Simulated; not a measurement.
SiNH2Cl3: single-point calculation

System: SiNH2Cl3.
Method: RKS CAM-B3LYP-D4/def2-TZVPP.

The geometry comes from this level: PBE0-D4/def2-TZVP.

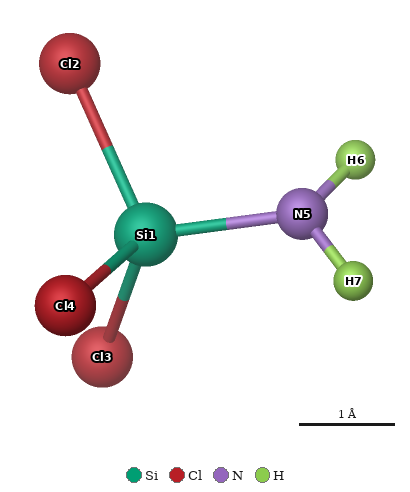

*The structure as given in the input (ball-and-stick view, seen at a tilt; atoms are numbered from 1 in the order of the input).*

Input:
```yaml
crystal:
  periodic: [false, false, false]
  atoms:
    - {symbol: Si, position_ang: [-1.495547, 1.388375, -0.515477]}
    - {symbol: Cl, position_ang: [-2.316024, 3.018711, 0.376275]}
    - {symbol: Cl, position_ang: [-2.297715, 1.271301, -2.390425]}
    - {symbol: Cl, position_ang: [-2.013387, -0.319400, 0.454976]}
    - {symbol: N, position_ang: [0.179488, 1.541872, -0.455784]}
    - {symbol: H, position_ang: [0.624249, 2.420056, -0.666994]}
    - {symbol: H, position_ang: [0.776096, 0.749667, -0.629283]}
basis:
  gaussian: {orbitals: def2-TZVPP}
hamiltonian: {xc: {name: CAM-B3LYP}, dispersion: d4}
```

Hardware: 4 CPU threads, shared host.

Run as:
```bash
dft run in.yaml --threads 4 --pin off --events-out ev --progress --plain --max-ram 66560MiB --backend cpu
```

Log:
```
Functional definition: CAM-B3LYP
  name "CAM-B3LYP"
  cite "Yanai, Tew & Handy, Chem. Phys. Lett. 393, 51 (2004) doi:10.1016/j.cplett.2004.06.011"
  cite "Iikura, Tsuneda, Yanai & Hirao, J. Chem. Phys. 115, 3540 (2001) doi:10.1063/1.1383587"
  cite "Becke, Phys. Rev. A 38, 3098 (1988) doi:10.1103/PhysRevA.38.3098"
  cite "Lee, Yang & Parr, Phys. Rev. B 37, 785 (1988) doi:10.1103/PhysRevB.37.785"
  cite "Vosko, Wilk & Nusair, Can. J. Phys. 58, 1200 (1980) doi:10.1139/p80-159"
  parameter alpha = 0.19
  parameter beta = 0.46
  parameter omega = 0.33/bohr
  parameter ac = 0.81
  # Exact exchange under (alpha + beta erf(omega r))/r, Becke's under what is left of 1/r.
  exchange = (1 - alpha - beta)*b88_x + beta*b88_x_sr(omega) + alpha*exact_x + beta*exact_x_lr(omega)
  correlation = (1 - ac)*vwn5_c + ac*lyp_c
1503 factors; their error is unknown
279 factors; integrals over basis functions are off by at most 8.8e-6 eV
mean field evaluation 1: about -46970.8977 eV, gradient 5.6e1 eV
mean field evaluation 2: about -46968.9709 eV, gradient 6.2e1 eV
mean field evaluation 4: about -46976.3282 eV, gradient 1.9e0 eV
mean field evaluation 8: about -46976.3338 eV, gradient 2.1e-2 eV
mean field -46976.41149569 eV, -1726.3512807113 hartree, gradient 8.1e-5 eV, S^2 0.000000; 0 other end points of the search recorded, 0 dependent functions left out
reference -46976.41163246 eV, -1726.3512857376 hartree; 37, 37 occupied and 190, 190 virtual orbitals, 1503 factors
Total energy: -46976.65279888 eV, -1726.3601484400 hartree
```

Key numbers:

| quantity | value |
| --- | --- |
| outcome | converged |
| total energy | −46976.6528 eV |
| mean-field energy | −46976.4116 eV |
| dispersion energy | −0.2412 eV |
| SCF solution under orbital rotations | stable |
| wall time | 2.5 s (CPU time 9 s) |
| peak memory | 0.96 GiB |

Hardware used: 4 threads of AMD EPYC 7R13. The machine was shared with other jobs. The program was a development build.
